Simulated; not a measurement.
## HgS (P3_221): converging the G0W0 gap

How do accuracy and time trade against each other in G0W0 on HgS (P3_221)?

Calculated with an electronic-structure code; G0W0 on PBE, plane waves, PAW.

## 1. The structure

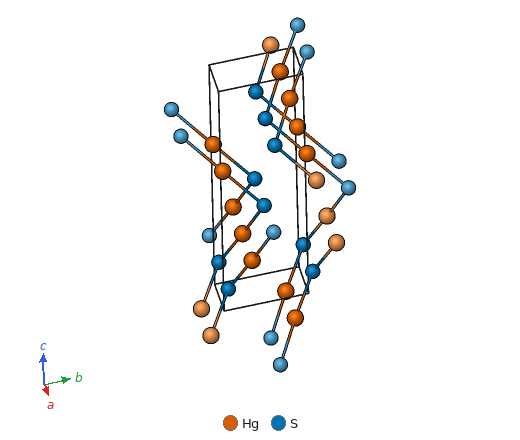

The starting structure, seen slightly off an axis (mercury orange, sulfur blue). 2×1×1 cells are drawn. Some periodic images of atoms are drawn too.

The cell and positions are those that the Materials Project relaxed with its own functionals (PBE, PBE+U or r2SCAN), kept fixed. Spin-orbit coupling is left out unless a step names it. The default PAW set here is soft_2. Its files were made with PBE.

## 2. 161 empty bands, screening to 57 eV

G0W0 replaces the xc potential by the self-energy, built once from these orbitals. Only a window of levels is corrected, while the sums run over the empty bands that the input names.

Contents of input.yaml:

```yaml
crystal:
  lattice:
    - [4.4307081365, 0.0, 0.0]
    - [-2.2153540683, 3.837105803, 0.0]
    - [0.0, 0.0, 9.745591]
  atoms:
    - { symbol: Hg, position: [0.24155, 0.0, 0.66666667] }
    - { symbol: Hg, position: [0.75845, 0.75845, 0.0] }
    - { symbol: Hg, position: [0.0, 0.24155, 0.33333333] }
    - { symbol: S, position: [0.543488, 0.0, 0.16666667] }
    - { symbol: S, position: [0.456512, 0.456512, 0.5] }
    - { symbol: S, position: [0.0, 0.543488, 0.83333333] }
kpoints:
  mp_grid: { grid: [6, 6, 2] }
hamiltonian:
  xc: pbe
scf:
  occupations: { method: fixed }
gw:
  n_empty_bands: 161
  ecut_chi: 57
  qp_bands: [v2, c2]
  qp_kpoints: band_edges
  screening: { model: contour_deformation }
```

The run is started by

```bash
$ dft run input.yaml --threads 3 --pin off --max-ram 64512MiB --backend cuda --events-out ev --progress --plain --runs-dir out --devices 1 --max-vram 24GiB  # rebuilt from the run's record
```

Numbers of over 12 decimals in the logs are rounded to 6 here.

The program printed:

```text
GPUs: using 1 of 1 available (devices: 1).
Engine: dft, x86_64-unknown-linux-gnu
Pseudopotentials: kind: paw
Pseudopotential: Hg, paw, valence charge 20, recommended cutoff 420 eV (normal), Hg.paw
Pseudopotential: S, paw, valence charge 6, recommended cutoff 420 eV (normal), S.paw
Functional definition: PBE
  parameter kappa = 0.804
  parameter beta = 0.066725
  exchange = pbe_x(kappa = kappa, mu = beta*pi^2/3)
  correlation = pbe_c(beta = beta)
device memory: the entry about to start is reckoned to put 2.6 GiB on a device that reports 65.7 GiB free (of which the cap on the GPU budget leaves the run 24.0 GiB)
GPU FFT provider: cuFFT
GPU libraries: cuBLAS 13.8.2, cuFFT 12.4.0, cuSOLVER 12.3.4
Crystal: 6 atoms, lattice volume = 165.686 Å³
Basis set: ecut = 420 eV, 3267 PW (Γ)
Bands: 47, of which v1, the nominal top of the filled ones, is band 39 counted from 1 (38 counted from 0)
Symmetry: 6 space group operations
Space group: P3221 (ITA 154), of the structure as read, at distance tolerance 5.5e-5 Å
k-points: 14 of 72 (time reversal used)
Non-local potential: Hg, projectors of the file, l = 0: 3, l = 1: 2, l = 2: 2, l = 3: 1
Non-local potential: S, projectors of the file, l = 0: 2, l = 1: 2, l = 2: 2
PAW form: soft (Blöchl's): semilocal exchange-correlation on the pseudo side does not see the compensation charge
PAW one-centre angular grid: Hg, 590 points (default); XC on 64 Gauss nodes
PAW one-centre angular grid: S, 110 points (default); XC on 64 Gauss nodes
Initial density: superposition of atomic densities (neutral atoms: chi_scale 0, normalization atom), corrected by the library's trained network
Initial wavefunctions: pseudopotential atomic-orbital guess
GPU buffer pool allocated for 64800 grid points (all kernels)
GPU transforms: local potential and band sums: pruned to the plane-wave sphere, on 30×30×72
Functional: x = pbe(κ = 0.804, μ = 0.219515), c = pbe(β = 0.066725)
SCF iter   1: F=—  HF=-44147.460538 eV  |F-HF|=—  |Δ(HF+E_count)|=         —  Δρ=1.25e-3  dr2=2.07e-3  ethr=1.77e-3  ⟨swp⟩=5.0  Hψ=2412  notcnv=0  defer=76
preconditioner: auto → Resta (q_TF=auto, 2.406 Å⁻¹)  ε∞=5.6  [insulator: Δε(μ)=1.702 eV  Ē_g=9.893 eV  n_scr=36 (ndim 8)  ℏωp=21.2 eV  f_vac=0.078  ε∞_Penn≈5.6]
SCF iter   2: F=—  HF=-44147.461223 eV  |F-HF|=—  |Δ(HF+E_count)|=   6.85e-4  Δρ=6.62e-4  dr2=3.87e-4  ethr=2.65e-6  ⟨swp⟩=2.1  Hψ=1197  notcnv=0  defer=81
SCF iter   3: F=—  HF=-44147.461706 eV  |F-HF|=—  |Δ(HF+E_count)|=   4.83e-4  Δρ=1.73e-4  dr2=4.32e-5  ethr=4.96e-7  ⟨swp⟩=2.4  Hψ=998  notcnv=0  defer=81
SCF iter   4: F=—  HF=-44147.461766 eV  |F-HF|=—  |Δ(HF+E_count)|=   5.96e-5  Δρ=4.02e-5  dr2=2.69e-6  ethr=5.54e-8  ⟨swp⟩=2.0  Hψ=982  notcnv=0  defer=66
SCF iter   5: F=—  HF=-44147.461770 eV  |F-HF|=—  |Δ(HF+E_count)|=   3.97e-6  Δρ=1.36e-5  dr2=3.66e-7  ethr=3.45e-9  ⟨swp⟩=2.0  Hψ=992  notcnv=0  defer=68
SCF iter   6: F=-44147.461770 eV  HF=-44147.461770 eV  |F-HF|=2.42e-8  |Δ(HF+E_count)|=   3.34e-7  Δρ=3.52e-6  dr2=2.54e-8  ethr=1.28e-10  ⟨swp⟩=10.1  Hψ=2487  notcnv=0
SCF 1 converged in 6 iterations: F = -44147.461770 eV  dr2 = 2.54e-8
  greatest PAW one-centre occupation: 1.000 electrons in one spin orbital (limit 2), on the Hg atom at site 2 (counted from 0), in its partial waves of l = 0
device memory: the entry about to start is reckoned to put 3.3 GiB (of the 3.4 GiB reckoned in all, the device holds 0.1 GiB already) on a device that reports 65.6 GiB free (of which the cap on the GPU budget leaves the run 24.0 GiB)
NSCF: frozen V_eff on 14 k-points
the band table was solved once the SCF had ended and its energy, with any forces and stress, was formed, with the checks that follow a solve (2529 applications of the Hamiltonian). They found nothing against the state; the energy, forces and stress were not computed again (output.eigenvalues in the input reference)
device memory: the entry about to start is reckoned to put 4.5 GiB on a device that reports 65.7 GiB free (of which the cap on the GPU budget leaves the run 24.0 GiB)
NSCF: frozen V_eff on 14 k-points
G₀W₀ screening: q 1/14
[... further progress lines ...]
SCF converged after 6 iterations
Free energy (F): -44147.461770 eV
Harris-Foulkes:  -44147.461770 eV  (|F-HF|=2.42e-8)
Internal energy: -44147.461770 eV  (E = F + TS)
E sigma→0 (E₀):  -44147.461770 eV
Fermi energy:    6.485242 eV
--- Per-component energies (eV) ---
  E_band       = -1584.707607
  E_kinetic    = 2124.778495
  E_local      = -10643.179552  (includes V_loc(G=0)·N_el)
  E_nonlocal   = 303.189013
  E_hartree    = 4506.394151
  E_xc         = -949.233878
  E_vxc        = -1044.425704  (∫ρ·V_xc dr)
  E_paw        = -31633.430280  (= ΣΔE_a)
  E_vpaw       = -1337.863080  (= ΣTr[D̂ρ^β])
  E_aug_tail   = 0.002785  (compensation charges beyond the density's cutoff)
  E_ewald      = -7855.982503
  E_smearing   = -0.000000  (= −TS)
  E_closure    = 0.000000  (closes the sum)
  Σ components = -44147.461770   (vs F -44147.461770, Δ=0.00e0)
--- Band table (eV; the first three rows and the last of 14) ---
  k-point 0: bands = [... 35 lower, 5.2782, 6.3829, 6.4735, 6.4735, 8.1823, 9.9375, 9.9375, 11.1694, ... 4 higher]
  k-point 1: bands = [... 35 lower, 5.3499, 6.4197, 6.4852, 6.4852, 8.9604, 8.9604, 9.7233, 11.0331, ... 4 higher]
  k-point 2: bands = [... 35 lower, 5.4353, 5.9977, 6.2245, 6.4198, 8.5454, 10.0499, 10.2839, 10.7930, ... 4 higher]
  k-point 13: bands = [... 35 lower, 4.7753, 5.1984, 5.1984, 5.9864, 9.5588, 9.9224, 9.9224, 11.3951, ... 4 higher]
--- G₀W₀: contour deformation, 7 samples at zero and on the imaginary axis and 1 off it, 72 q-points, 161 empty bands' worth ---
  eigenvalues of the whole cell's RPA ε∞ on this k-mesh (on a slab, of 1 + 4πα/V) = 5.5671, 5.5671, 7.8326; static W/v taken at q = 0 is 0.154141
  bands read: the sum over 200 bands ends inside a degenerate multiplet in 2 slots, whose members it reads at an even weight; the widest, k=1: bands 200 to 201 (counted from 1) at 1/2 each
  gw.qp_kpoints: band_edges: 14 of 14 stored k-points solved, in 1 pass; an edge of the gap read off the rows below is read off those points alone
    ik  band        ε_KS         Σx   Σc(E_QP)       V_xc       Z   E_QP_lin       E_QP  E_QP is
     0    38      6.4735   -19.8649     2.8256   -16.7529  0.7374     6.1855     6.1871  root
     0    39      6.4735   -19.8649     2.8256   -16.7529  0.7374     6.1855     6.1871  root
     0    40      8.1823   -14.5419    -2.4812   -17.6580  0.7769     8.8219     8.8171  root
     0    41      9.9375    -9.7560    -3.4363   -13.7636  0.7786    10.5148    10.5088  root
     1    38      6.4852   -20.0208     2.8489   -16.8784  0.7376     6.1900     6.1917  root
     1    39      6.4852   -20.0208     2.8489   -16.8784  0.7376     6.1900     6.1917  root
     1    40      8.9604   -13.1450    -3.0439   -16.9192  0.7719     9.6991     9.6907  root
     1    41      8.9604   -13.1450    -3.0439   -16.9192  0.7719     9.6991     9.6907  root
     2    38      6.2245   -19.5243     2.9162   -16.2847  0.7335     5.8988     5.9011  root
     2    39      6.4198   -19.5222     2.8229   -16.4016  0.7363     6.1203     6.1222  root
     2    40      8.5454   -13.0771    -2.8437   -16.5839  0.7761     9.2143     9.2085  root
     2    41     10.0499   -11.5361    -3.6725   -16.0390  0.7606    10.8967    10.8804  root
     3    38      6.1940   -19.0661     2.9343   -15.8122  0.7303     5.8721     5.8744  root
     3    39      6.4192   -19.9514     2.8084   -16.8416  0.7390     6.1159     6.1177  root
     3    40      9.1369   -12.7173    -3.1953   -16.6695  0.7708     9.9034     9.8937  root
     3    41      9.2209   -12.4725    -3.2180   -16.4332  0.7706     9.9730     9.9636  root
     4    38      6.0346   -19.5778     2.9027   -16.3385  0.7338     5.6954     5.6980  root
     4    39      6.2315   -19.3607     2.8289   -16.2056  0.7357     5.9029     5.9053  root
     4    40      9.1385   -11.4533    -3.2324   -15.3973  0.7747     9.8584     9.8501  root
     4    41      9.5354   -11.1875    -3.4277   -15.3592  0.7707    10.2898    10.2794  root
     5    38      6.0068   -18.7735     2.9001   -15.5426  0.7295     5.6733     5.6760  root
     5    39      6.1949   -19.4561     2.8312   -16.3010  0.7359     5.8688     5.8711  root
     5    40      9.0107   -11.9952    -3.2139   -15.9413  0.7760     9.7514     9.7429  root
     5    41      9.4724   -10.6371    -3.3753   -14.7136  0.7743    10.1822    10.1736  root
[...]
12    38      5.9176   -19.2966     2.7385   -16.2434  0.7374     5.6007     5.6029  root
    12    39      5.9176   -19.2966     2.7385   -16.2434  0.7374     5.6007     5.6029  root
    12    40      9.3416   -10.1826    -3.4844   -14.3566  0.7824    10.0392    10.0312  root
    12    41      9.4768   -10.2865    -3.5041   -14.5263  0.7751    10.2222    10.2125  root
    13    38      5.1984   -18.0885     3.0831   -14.5832  0.7158     4.7699     4.7763  root
    13    39      5.9864   -18.9958     2.6843   -15.9498  0.7399     5.6218     5.6247  root
    13    40      9.5588   -10.7720    -3.3981   -14.9242  0.7703    10.3232    10.3129  root
    13    41      9.9224   -11.8559    -3.6019   -16.3139  0.7600    10.7960    10.7784  root
```

The job ended after 12 s (1 × NVIDIA H100 80GB HBM3 (shared by 3 runs) with 3 threads of AMD EPYC 7R13 (Zen 3), shared host; peak memory 1.4 GiB; 19 s of CPU time).

Reading the cycles: dr2 is the Hartree energy of the density residual (eV), the measure of convergence; HF is the Harris–Foulkes estimate of the energy, which meets the free energy F at convergence.

This step gave:

| Item | Value |
| --- | --- |
| bands summed | 200 |
| RPA ε∞ on this mesh (eigenvalues) | 5.567, 5.567, 7.833 |
| plane waves in the screening matrix | 173 |
| q-points in the mesh | 72 |
| G0W0 gap on the mesh | 2.625 eV |
| k of the valence top | 0, 0, -0.5 |
| k of the conduction bottom | 0, 0, 0 |
| starting gap on the mesh | 1.697 eV |
| Z at the valence top | 0.7376 |
| Z at the conduction bottom | 0.7769 |
| least direct G0W0 gap on the computed points | 2.630 eV |

The gap on the mesh goes from 1.70 eV to 2.63 eV, a correction of +0.93 eV. Between the two edge states, bare exchange in place of the xc potential would open the gap by 6.26 eV, and correlation takes back 5.33 eV.

## 3. 457 empty bands, screening to 114 eV

Another rung: the empty bands reach about as high as the screening cutoff, so the two stay in balance.

input.yaml: that of step 2 with these lines changed.

```diff
@@ -19,4 +19,4 @@
 gw:
-  n_empty_bands: 161
-  ecut_chi: 57
+  n_empty_bands: 457
+  ecut_chi: 114
   qp_bands: [v2, c2]
```

The program printed:

```text
GPUs: using 1 of 1 available (devices: 1).
[...]
GPU FFT provider: cuFFT
GPU libraries: cuBLAS 13.8.2, cuFFT 12.4.0, cuSOLVER 12.3.4
Crystal: 6 atoms, lattice volume = 165.686 Å³
Basis set: ecut = 420 eV, 3267 PW (Γ)
Bands: 47, of which v1, the nominal top of the filled ones, is band 39 counted from 1 (38 counted from 0)
Symmetry: 6 space group operations
[...]
k-points: 14 of 72 (time reversal used)
[...]
GPU buffer pool allocated for 64800 grid points (all kernels)
[...]
SCF iter   1: F=—  HF=-44147.460538 eV  |F-HF|=—  |Δ(HF+E_count)|=         —  Δρ=1.25e-3  dr2=2.07e-3  ethr=1.77e-3  ⟨swp⟩=5.0  Hψ=2412  notcnv=0  defer=76
[...]
SCF iter   6: F=-44147.461770 eV  HF=-44147.461770 eV  |F-HF|=2.42e-8  |Δ(HF+E_count)|=   3.34e-7  Δρ=3.52e-6  dr2=2.54e-8  ethr=1.28e-10  ⟨swp⟩=10.1  Hψ=2487  notcnv=0
SCF 1 converged in 6 iterations: F = -44147.461770 eV  dr2 = 2.54e-8
[...]
NSCF: frozen V_eff on 14 k-points
[...]
G₀W₀ screening: q 1/14
[... further progress lines ...]
SCF converged after 6 iterations
Free energy (F): -44147.461770 eV
[...]
Internal energy: -44147.461770 eV  (E = F + TS)
E sigma→0 (E₀):  -44147.461770 eV
Fermi energy:    6.485242 eV
[...]
--- Band table (eV; the first three rows and the last of 14) ---
  k-point 0: bands = [... 35 lower, 5.2782, 6.3829, 6.4735, 6.4735, 8.1823, 9.9375, 9.9375, 11.1694, ... 4 higher]
  k-point 1: bands = [... 35 lower, 5.3499, 6.4197, 6.4852, 6.4852, 8.9604, 8.9604, 9.7233, 11.0331, ... 4 higher]
  k-point 2: bands = [... 35 lower, 5.4353, 5.9977, 6.2245, 6.4198, 8.5454, 10.0499, 10.2839, 10.7930, ... 4 higher]
  k-point 13: bands = [... 35 lower, 4.7753, 5.1984, 5.1984, 5.9864, 9.5588, 9.9224, 9.9224, 11.3951, ... 4 higher]
[...]
0    38      6.4735   -19.8649     2.4954   -16.7529  0.7313     5.8486     5.8570  root
     0    39      6.4735   -19.8649     2.4954   -16.7529  0.7313     5.8486     5.8570  root
     0    40      8.1823   -14.5419    -2.7803   -17.6580  0.7712     8.5192     8.5180  root
     0    41      9.9375    -9.7560    -3.6990   -13.7636  0.7750    10.2478    10.2461  root
     1    38      6.4852   -20.0208     2.5186   -16.8784  0.7315     5.8529     5.8615  root
     1    39      6.4852   -20.0208     2.5186   -16.8784  0.7315     5.8529     5.8615  root
     1    40      8.9604   -13.1450    -3.3560   -16.9192  0.7664     9.3811     9.3786  root
     1    41      8.9604   -13.1450    -3.3560   -16.9192  0.7664     9.3811     9.3786  root
[...]
13    38      5.1984   -18.0885     2.8295   -14.5832  0.7108     4.5047     4.5227  root
    13    39      5.9864   -18.9958     2.3780   -15.9498  0.7347     5.3076     5.3185  root
    13    40      9.5588   -10.7720    -3.6976   -14.9242  0.7658    10.0169    10.0134  root
    13    41      9.9224   -11.8559    -3.9441   -16.3139  0.7545    10.4418    10.4362  root
```

It took 36 s on 1 × NVIDIA H100 80GB HBM3 (shared by 3 runs) with 3 threads; peak memory 2.1 GiB; 40 s of CPU time.

This step gave:

```yaml
bands_summed: 496
rpa_eps_infinity_on_this_mesh_eigenvalues: 5.538, 5.538, 7.731
plane_waves_in_the_screening_matrix: 461
q_points_in_the_mesh: 72
g0w0_gap_on_the_mesh: 2.657 eV
k_of_the_valence_top: 0, 0, -0.5
k_of_the_conduction_bottom: 0, 0, 0
starting_gap_on_the_mesh: 1.697 eV
z_at_the_valence_top: 0.7315
z_at_the_conduction_bottom: 0.7712
least_direct_g0w0_gap_on_the_computed_points: 2.661 eV
```

Against the run with 6×6×2 mesh, 161 empty bands, screening to 57 eV, the gap moves by +0.03 eV.

## 4. 985 empty bands, screening to 190 eV

input.yaml: that of step 3 with these lines changed.

```diff
@@ -19,4 +19,4 @@
 gw:
-  n_empty_bands: 457
-  ecut_chi: 114
+  n_empty_bands: 985
+  ecut_chi: 190.0
   qp_bands: [v2, c2]
```

The program printed:

```text
GPUs: using 1 of 1 available (devices: 1).
[...]
GPU FFT provider: cuFFT
GPU libraries: cuBLAS 13.8.2, cuFFT 12.4.0, cuSOLVER 12.3.4
Crystal: 6 atoms, lattice volume = 165.686 Å³
Basis set: ecut = 420 eV, 3267 PW (Γ)
Bands: 47, of which v1, the nominal top of the filled ones, is band 39 counted from 1 (38 counted from 0)
Symmetry: 6 space group operations
[...]
k-points: 14 of 72 (time reversal used)
[...]
1    41      8.9604   -13.1450    -3.5189   -16.9192  0.7650     9.2166     9.2157  root
[...]
13    38      5.1984   -18.0885     2.7049   -14.5832  0.7097     4.3716     4.3980  root
    13    39      5.9864   -18.9958     2.2252   -15.9498  0.7335     5.1487     5.1657  root
    13    40      9.5588   -10.7720    -3.8442   -14.9242  0.7647     9.8683     9.8668  root
    13    41      9.9224   -11.8559    -4.1165   -16.3139  0.7532    10.2663    10.2639  root
[key lines of the parts left out:]
SCF converged after 6 iterations
Free energy (F): -44147.461770 eV
Fermi energy:    6.485242 eV
```

The job ended after 2.2 min (1 × NVIDIA H100 80GB HBM3 (shared by 3 runs) with 3 threads; peak memory 4 GiB).

This step gave:

- bands summed: 1024
- RPA ε∞ on this mesh (eigenvalues): 5.532, 5.532, 7.712
- plane waves in the screening matrix: 969
- G0W0 gap on the mesh: 2.667 eV
- k of the valence top: 0, 0, -0.5
- k of the conduction bottom: 0, 0, 0
- starting gap on the mesh: 1.697 eV
- least direct G0W0 gap on the computed points: 2.672 eV

Against the run with 6×6×2 mesh, 457 empty bands, screening to 114 eV, the gap moves by +0.011 eV.

(Part 1 of 2 ends here.)

[Paths, hosts, dates, memory and timing lines, banners, echoed tables and standing remarks are left out of the program output.]

[Logs are printed without paths, hosts, clocks, repeated set-up lines and the standing remarks that a program may print on its own settings, such as how far it seeks lower states.]

[Runs of the session that timed out or met a known fault of the program may be left out.]

[Cells called generated may have been cut or substituted from an entry of the Crystallography Open Database or the Materials Project.]

[Hosts, paths, dates, database ids (printed as entryN), source tags and the programs' standing remarks are cut or masked in the printed files.]
